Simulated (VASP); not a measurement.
# Band-edge properties of PbSe

Aim: the gap of PbSe, the masses at its band edges and their response to strain. The start is a cell from a database of measured crystal structures.

Main program and level: VASP 6.6.1; PBE; plane waves and PAW (Pb_d, Se), in the first sound run; inputs show where later runs differ.

**What experiment says.**

For PbSe, cubic rock salt (undoped, melt-grown polycrystalline PbSe, 300 K), “Multiple valence bands convergence and strong phonon scattering lead to high thermoelectric performance in p-type PbSe” (2022, pmc:9296461) gives, by infrared diffuse reflectance: band gap (optical gap from Kubelka-Munk analysis) about 0.24 eV [optical gap from Kubelka-Munk diffuse reflectance of a polycrystalline sample …].

## (1) Set-up

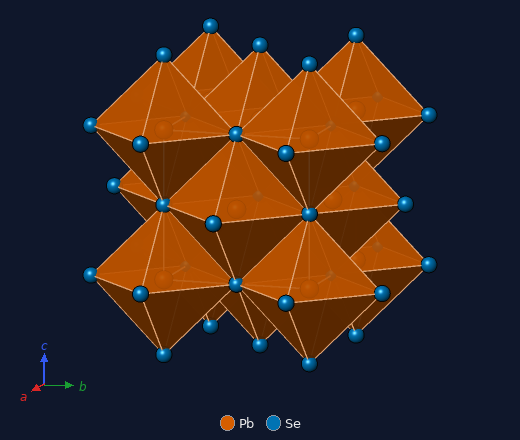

Start, viewed slightly off an axis; lead orange, selenium blue. This picture shows the conventional cell, with its axes. Some periodic images of atoms are drawn too.

As a file:

```cif
data_structure
_symmetry_space_group_name_H-M 'P 1'
_symmetry_Int_Tables_number 1
_cell_length_a 4.3284
_cell_length_b 4.3284
_cell_length_c 4.3284
_cell_angle_alpha 60.000
_cell_angle_beta 60.000
_cell_angle_gamma 60.000
_cell_volume 57.34
loop_
_atom_site_label
_atom_site_type_symbol
_atom_site_fract_x
_atom_site_fract_y
_atom_site_fract_z
_atom_site_occupancy
Pb1 Pb 0.00000 0.00000 0.00000 1
Se2 Se 0.50000 0.50000 0.50000 1
```

## (2) Relaxation of the atoms

The cell is kept as given; the atoms are relaxed first, so that no residual force shifts the band edges.

INCAR reads:

```
SYSTEM = PbSe
PREC = Accurate
ENCUT = 400
EDIFF = 1E-06
NELM = 100
ISMEAR = 0
SIGMA = 0.02
LREAL = .FALSE.
ALGO = Normal
GGA = PE
NBANDS = 16
LORBIT = 11
LWAVE = .FALSE.
LCHARG = .FALSE.
KPAR = 4
IBRION = 2
NSW = 40
ISIF = 2
EDIFFG = -0.005
```

POSCAR reads:

```
PbSe
1.0
    0.0000000000      3.0606500000      3.0606500000
    3.0606500000      0.0000000000      3.0606500000
    3.0606500000      3.0606500000      0.0000000000
Pb Se
1 1
Direct
    0.0000000000      0.0000000000      0.0000000000
    0.5000000000      0.5000000000      0.5000000000
```

KPOINTS reads:

```
Automatic mesh
0
Gamma
8 8 8
0 0 0
```

The projector-augmented-wave data sets are Pb_d and Se (PBE family, release 64).

Run with:

```
$ mpirun -np 4 vasp_std
```

The program printed:

```text
[banner, memory and clock lines left out]
running    4 mpi-ranks, on    1 nodes
 distrk:  each k-point on    1 cores,    4 groups
 distr:  one band on    1 cores,    1 groups

 POSCAR found type information on POSCAR PbSe
 POSCAR found :  2 types and       2 ions
 LDA part: xc-table for (Slater+PW92), standard interpolation
 POSCAR, INCAR and KPOINTS ok, starting setup
 FFT: planning ... GRIDC
 FFT: planning ... GRID_SOFT
 FFT: planning ... GRID
 WAVECAR not read
 entering main loop
       N       E                     dE             d eps       ncg     rms          rms(c)
DAV:   1     0.143078755285E+03    0.14308E+03   -0.83610E+03   928   0.104E+03
DAV:   2     0.894527154704E+00   -0.14218E+03   -0.13802E+03  1024   0.292E+02
DAV:   3    -0.829090064006E+01   -0.91854E+01   -0.91632E+01  1224   0.810E+01
DAV:   4    -0.845978168609E+01   -0.16888E+00   -0.16886E+00  1112   0.135E+01
DAV:   5    -0.846639528814E+01   -0.66136E-02   -0.66135E-02  1336   0.230E+00    0.278E+00
DAV:   6    -0.818026988881E+01    0.28613E+00   -0.74266E-01  1424   0.612E+00    0.158E+00
DAV:   7    -0.817521356700E+01    0.50563E-02   -0.11894E-01  1192   0.173E+00    0.861E-01
DAV:   8    -0.817858677576E+01   -0.33732E-02   -0.13083E-02  1128   0.131E+00    0.160E-01
DAV:   9    -0.817817443015E+01    0.41235E-03   -0.26238E-03  1416   0.526E-01    0.498E-02
DAV:  10    -0.817824514896E+01   -0.70719E-04   -0.21197E-04  1128   0.892E-02    0.172E-02
DAV:  11    -0.817825194300E+01   -0.67940E-05   -0.51677E-05  1240   0.768E-02    0.764E-03
DAV:  12    -0.817825198469E+01   -0.41696E-07   -0.28283E-06  1144   0.123E-02
   1 F= -.81782520E+01 E0= -.81782520E+01  d E =-.817825E+01
 curvature:   0.00 expect dE= 0.000E+00 dE for cont linesearch  0.000E+00
 trial: gam= 0.00000 g(F)=  0.139E-60 g(S)=  0.000E+00 ort = 0.000E+00 (trialstep = 0.100E+01)
 search vector abs. value=  0.100E-09
 reached required accuracy - stopping structural energy minimisation
```

It took 9.4 s on 4 MPI ranks of AMD EPYC 7R43, shared host; peak memory 0.52 GiB.

The logs omit lines about the potential files and the build; timing stands in the text.

Parts of OUTCAR (step 2):

```text
ion  position               nearest neighbor table
   1  0.000  0.000  0.000-   2 3.06   2 3.06   2 3.06   2 3.06   2 3.06   2 3.06
   2  0.500  0.500  0.500-   1 3.06   1 3.06   1 3.06   1 3.06   1 3.06   1 3.06

  LATTYP: Found a face centered cubic cell.
 ALAT       =     6.1213000000

 Subroutine GETGRP returns: Found 48 space group operations
 (whereof 48 operations were pure point group operations)

The static configuration has the point symmetry O_h .

 Found     29 irreducible k-points:

   k-points           NKPTS =     29   k-points in BZ     NKDIM =     29   number of bands    NBANDS=     16

   dimension x,y,z NGX =    28 NGY =   28 NGZ =   28
   dimension x,y,z NGXF=    56 NGYF=   56 NGZF=   56

   ENCUT  =  400.0 eV  29.40 Ry    5.42 a.u.   7.06  7.06  7.06*2*pi/ulx,y,z

   NELECT =      20.0000    total number of electrons

 k-points in reciprocal lattice and weights: Automatic mesh
   0.00000000  0.00000000  0.00000000       0.002
   0.12500000  0.00000000  0.00000000       0.016
   0.25000000  0.00000000  0.00000000       0.016
   0.37500000  0.00000000  0.00000000       0.016
   0.50000000  0.00000000  0.00000000       0.008
   0.12500000  0.12500000  0.00000000       0.012
   0.25000000  0.12500000  0.00000000       0.047
   0.37500000  0.12500000  0.00000000       0.047
   0.50000000  0.12500000  0.00000000       0.047
[...]
-0.37500000  0.50000000  0.12500000       0.023
  -0.25000000  0.50000000  0.25000000       0.012

 average (electrostatic) potential at core
       1 -92.3150       2 -52.8883

 E-fermi :   5.1510

 k-point     1 :       0.0000    0.0000    0.0000
  band No.  band energies     occupation
    ...
      6      -8.5251      2.00000
      7      -1.2350      2.00000
      8       3.1906      2.00000
      9       3.1906      2.00000
     10       3.1906      2.00000
     11       9.7809      0.00000
     12       9.7809      0.00000
     13       9.7809      0.00000
     14      11.5849      0.00000
     15      11.5849      0.00000
    ...

 k-point     2 :       0.1250    0.0000    0.0000
  band No.  band energies     occupation
    ...
      6      -8.4067      2.00000
      7      -1.6296      2.00000
      8       3.2316      2.00000
      9       3.2316      2.00000
     10       3.4673      2.00000
     11       8.7178      0.00000
     12       9.1047      0.00000
     13       9.1047      0.00000
     14      11.4063      0.00000
     15      11.9279      0.00000
    ...

 k-point     3 :       0.2500    0.0000    0.0000
  band No.  band energies     occupation
    ...
      6      -8.0817      2.00000
      7      -2.5007      2.00000
      8       3.3515      2.00000
      9       3.3515      2.00000
     10       4.0228      2.00000
     11       7.2307      0.00000
     12       7.9820      0.00000
     13       7.9820      0.00000
     14      11.5999      0.00000
     15      12.7919      0.00000
    ...

  Total        0.8527056      0.8527056      0.8527056      0.0000000      0.0000000      0.0000000
  in kB       23.8253171     23.8253171     23.8253171      0.0000000      0.0000000      0.0000000
  external PRESSURE =      23.8253171 kB  Pullay stress =       0.0000000 kB

  energy-cutoff  :      400.00
  volume of cell :       57.34
      direct lattice vectors                 reciprocal lattice vectors
     0.000000000  3.060650000  3.060650000    -0.163363991  0.163363991  0.163363991
     3.060650000  0.000000000  3.060650000     0.163363991 -0.163363991  0.163363991
     3.060650000  3.060650000  0.000000000     0.163363991  0.163363991 -0.163363991

 POSITION                                       TOTAL-FORCE (eV/Angst)
 -----------------------------------------------------------------------------------
      0.00000      0.00000      0.00000         0.000000      0.000000     -0.000000
      3.06065      3.06065      3.06065        -0.000000     -0.000000      0.000000
 -----------------------------------------------------------------------------------
    total drift:                               -0.000000      0.000000      0.000000

  FREE ENERGIE OF THE ION-ELECTRON SYSTEM (eV)
  ---------------------------------------------------
  free  energy   TOTEN  =        -8.1782519847 eV

  energy  without entropy=       -8.1782519847  energy(sigma->0) =       -8.17825198

 reached required accuracy - stopping structural energy minimisation

 total charge
# of ion       s       p       d       tot
------------------------------------------
    1        1.477   0.536   9.841  11.854
    2        1.467   2.336   0.017   3.820
--------------------------------------------------
tot          2.944   2.872   9.858  15.674

[... 3 further parts left out ...]
```

CONTCAR:

```
PbSe
   1.00000000000000
     0.0000000000000000    3.0606499999999999    3.0606499999999999
     3.0606499999999999    0.0000000000000000    3.0606499999999999
     3.0606499999999999    3.0606499999999999    0.0000000000000000
  Pb              Se
     1     1
Direct
     0.0000000000000000    0.0000000000000000    0.0000000000000000
     0.5000000000000000    0.5000000000000000    0.5000000000000000
```

The gap is read on the k-mesh alone, so it is an upper bound where the band edges lie off the mesh. The run keeps the 48 symmetry operations of its start, so it cannot find a distortion of lower symmetry.

The forces vanish from the start, and no atom moves.

This step gave:

```yaml
scf_cycles: 12
electrons: 20
bands: 16
irreducible_k_points: 29
symmetry_operations: 48
free_energy_toten: -8.178 eV
fermi_energy: 5.151 eV
pressure: 2.383 GPa
metallic: no
valence_top_at_k: 0.5, 0, 0
conduction_bottom_at_k: 0.5, 0, 0
least_direct_gap_at_k: 0.5, 0, 0
gap_on_the_k_mesh: 0.2913 eV
least_direct_gap_on_the_k_mesh: 0.2913 eV
```

## (3) Bands on a dense mesh

A dense even mesh and a path are solved together, since either alone can miss a band edge.

Changes to INCAR since step 2:

```diff
@@ -10,3 +10,3 @@
 GGA = PE
-NBANDS = 16
+NBANDS = 22
 LORBIT = 11
@@ -15,5 +15,2 @@
 KPAR = 4
-IBRION = 2
-NSW = 40
 ISIF = 2
-EDIFFG = -0.005
```

POSCAR is that of step 2.

KPOINTS reads:

```
Automatic mesh
0
Gamma
12 12 12
0 0 0
```

KPOINTS_OPT reads:

```
Line mode
24
Line-mode
Reciprocal
  0.00000000   0.00000000   0.00000000 GAMMA
  0.50000000   0.00000000   0.50000000 X

  0.50000000   0.00000000   0.50000000 X
  0.50000000   0.25000000   0.75000000 W

  0.50000000   0.25000000   0.75000000 W
  0.37500000   0.37500000   0.75000000 K

  0.37500000   0.37500000   0.75000000 K
  0.00000000   0.00000000   0.00000000 GAMMA

  0.00000000   0.00000000   0.00000000 GAMMA
  0.50000000   0.50000000   0.50000000 L

  0.50000000   0.50000000   0.50000000 L
  0.62500000   0.25000000   0.62500000 U

  0.62500000   0.25000000   0.62500000 U
  0.50000000   0.25000000   0.75000000 W

  0.50000000   0.25000000   0.75000000 W
  0.50000000   0.50000000   0.50000000 L

  0.50000000   0.50000000   0.50000000 L
  0.37500000   0.37500000   0.75000000 K

  0.62500000   0.25000000   0.62500000 U
  0.50000000   0.00000000   0.50000000 X
```

Run with:

```
$ mpirun -np 4 vasp_std
```

The program printed:

```text
[... set-up lines as in an earlier step ...]
 entering main loop
       N       E                     dE             d eps       ncg     rms          rms(c)
DAV:   1     0.156142874083E+03    0.15614E+03   -0.77611E+03  3218   0.766E+02
DAV:   2     0.372070766601E+01   -0.15242E+03   -0.14354E+03  3404   0.247E+02
DAV:   3    -0.816973216392E+01   -0.11890E+02   -0.11798E+02  3990   0.740E+01
DAV:   4    -0.845611597086E+01   -0.28638E+00   -0.28624E+00  3740   0.119E+01
DAV:   5    -0.846600432583E+01   -0.98884E-02   -0.98879E-02  4486   0.226E+00    0.278E+00
DAV:   6    -0.817892939307E+01    0.28707E+00   -0.55212E-01  4970   0.446E+00    0.159E+00
DAV:   7    -0.817423666953E+01    0.46927E-02   -0.11206E-01  3982   0.131E+00    0.851E-01
DAV:   8    -0.817760284856E+01   -0.33662E-02   -0.11553E-02  3796   0.939E-01    0.131E-01
DAV:   9    -0.817722146937E+01    0.38138E-03   -0.23158E-03  4862   0.384E-01    0.526E-02
DAV:  10    -0.817726889568E+01   -0.47426E-04   -0.24656E-04  3732   0.698E-02    0.203E-02
DAV:  11    -0.817728186299E+01   -0.12967E-04   -0.53747E-05  3826   0.563E-02    0.133E-02
DAV:  12    -0.817728158812E+01    0.27487E-06   -0.28739E-06  4078   0.976E-03
   1 F= -.81772816E+01 E0= -.81772816E+01  d E =-.248989E-14
 Start KPOINTS_OPT (optional k-point list driver)
k-point batch [1-72\240]
       N       E                     dE             ncg
DAV:   1     0.298009502730E+04   -0.33212E+05     3196
DAV:   2    -0.815998224530E+04   -0.11140E+05     3444
DAV:   3    -0.901442696437E+04   -0.85444E+03     3984
DAV:   4    -0.903521280367E+04   -0.20786E+02     3814
DAV:   5    -0.903596633270E+04   -0.75353E+00     4478
DAV:   6    -0.903599289067E+04   -0.26558E-01     4236
DAV:   7    -0.903599333815E+04   -0.44748E-03     4600
DAV:   8    -0.903599334144E+04   -0.32900E-05     3216
DAV:   9    -0.903599334195E+04   -0.50606E-06     2730
[...]
k-point batch [217-240\240]
       N       E                     dE             ncg
DAV:   1     0.266456583855E+05   -0.13574E+05     1062
DAV:   2     0.230035509480E+05   -0.36421E+04     1164
DAV:   3     0.227264025418E+05   -0.27715E+03     1364
DAV:   4     0.227197756662E+05   -0.66269E+01     1262
DAV:   5     0.227195484754E+05   -0.22719E+00     1460
DAV:   6     0.227195366352E+05   -0.11840E-01     1446
DAV:   7     0.227195364103E+05   -0.22490E-03     1516
DAV:   8     0.227195364089E+05   -0.13798E-05     1084
DAV:   9     0.227195364087E+05   -0.22027E-06      900
```

The job ended after 73 s (4 MPI ranks; peak memory 0.75 GiB; 4.8 min of CPU time).

Parts of OUTCAR (step 3):

```text
The static configuration has the point symmetry O_h .

 Found     72 irreducible k-points:

   k-points           NKPTS =     72   k-points in BZ     NKDIM =     72   number of bands    NBANDS=     22

   NELECT =      20.0000    total number of electrons

 E-fermi :   5.2656

 k-point     1 :       0.0000    0.0000    0.0000
  band No.  band energies     occupation
    ...
      6      -8.5241      2.00000
      7      -1.2345      2.00000
      8       3.1915      2.00000
      9       3.1915      2.00000
     10       3.1915      2.00000
     11       9.7811      0.00000
     12       9.7811      0.00000
     13       9.7811      0.00000
     14      11.5853      0.00000
     15      11.5853      0.00000
    ...

 k-point     2 :       0.0833    0.0000    0.0000
  band No.  band energies     occupation
    ...
      6      -8.4709      2.00000
      7      -1.4191      2.00000
      8       3.2097      2.00000
      9       3.2097      2.00000
     10       3.3231      2.00000
     11       9.2160      0.00000
     12       9.4415      0.00000
     13       9.4415      0.00000
     14      11.4760      0.00000
     15      11.7480      0.00000
    ...

  Total        0.8564782      0.8564782      0.8564782      0.0000000      0.0000000      0.0000000
  in kB       23.9307275     23.9307275     23.9307275      0.0000000      0.0000000      0.0000000
  external PRESSURE =      23.9307275 kB  Pullay stress =       0.0000000 kB

 POSITION                                       TOTAL-FORCE (eV/Angst)
 -----------------------------------------------------------------------------------
      0.00000      0.00000      0.00000         0.000000     -0.000000      0.000000
      3.06065      3.06065      3.06065        -0.000000      0.000000     -0.000000
 -----------------------------------------------------------------------------------
    total drift:                               -0.000000      0.000000      0.000000

  FREE ENERGIE OF THE ION-ELECTRON SYSTEM (eV)
  ---------------------------------------------------
  free  energy   TOTEN  =        -8.1772815881 eV

  energy  without entropy=       -8.1772815881  energy(sigma->0) =       -8.17728159

[... 7 parts as in an earlier step ...]

[... 6 further parts left out ...]
```

This step gave:

```yaml
bands: 22
irreducible_k_points: 72
free_energy_toten: -8.177 eV
fermi_energy: 5.266 eV
pressure: 2.393 GPa
least_gap_on_mesh_and_path: 0.2910 eV
least_direct_gap_on_mesh_and_path: 0.2910 eV
```

Electronic bands along the path, in eV, zero at the valence-band top; v1 is the highest filled band, c1 the lowest empty one:

```tsv
point	v4	v3	v2	v1	c1	c2	c3	c4
Γ	-6.31	-1.88	-1.88	-1.88	4.71	4.71	4.71	6.51
X	-7.39	-4.99	-3.24	-3.24	3.69	5.61	5.61	6.05
W	-8.02	-4.23	-4.23	-0.79	1.89	4.95	4.95	7.73
K	-8.04	-4.58	-2.73	-2.40	3.39	4.01	5.44	5.82
Γ	-6.31	-1.88	-1.88	-1.88	4.71	4.71	4.71	6.51
L	-8.81	-1.47	-1.47	0.00	0.29	1.70	1.70	8.55
U	-8.04	-4.58	-2.73	-2.40	3.39	4.01	5.44	5.82
W	-8.02	-4.23	-4.23	-0.79	1.89	4.95	4.95	7.73
L	-8.81	-1.47	-1.47	0.00	0.29	1.70	1.70	8.55
K	-8.04	-4.58	-2.73	-2.40	3.39	4.01	5.44	5.82
jump to U	-8.04	-4.58	-2.73	-2.40	3.39	4.01	5.44	5.82
X	-7.39	-4.99	-3.24	-3.24	3.69	5.61	5.61	6.05
```

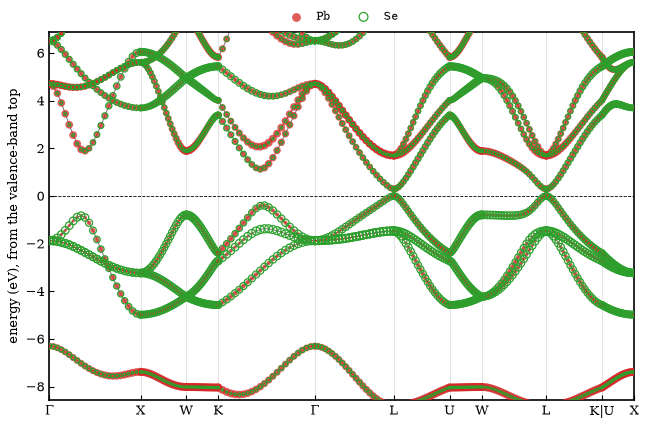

Electronic bands along the path; dots are coloured as in the legend, and their area grows with the weight.

The path shows a direct gap of 0.29 eV (valence top at L, conduction bottom at L).

(Continued in part 2 of 6.)

[Lines on the potential files, build, host, timing and source positions are cut from VASP's logs without a mark.]

[Logs are printed without paths, hosts, clocks, repeated set-up lines and the standing remarks that a program may print on its own settings, such as how far it seeks lower states.]

[Hosts, paths, dates, database ids (printed as entryN), source tags and the programs' standing remarks are cut or masked in the printed files.]

[In band tables of VASP the shares of atoms and orbitals are scaled to a sum of 1 inside the atoms' spheres.]
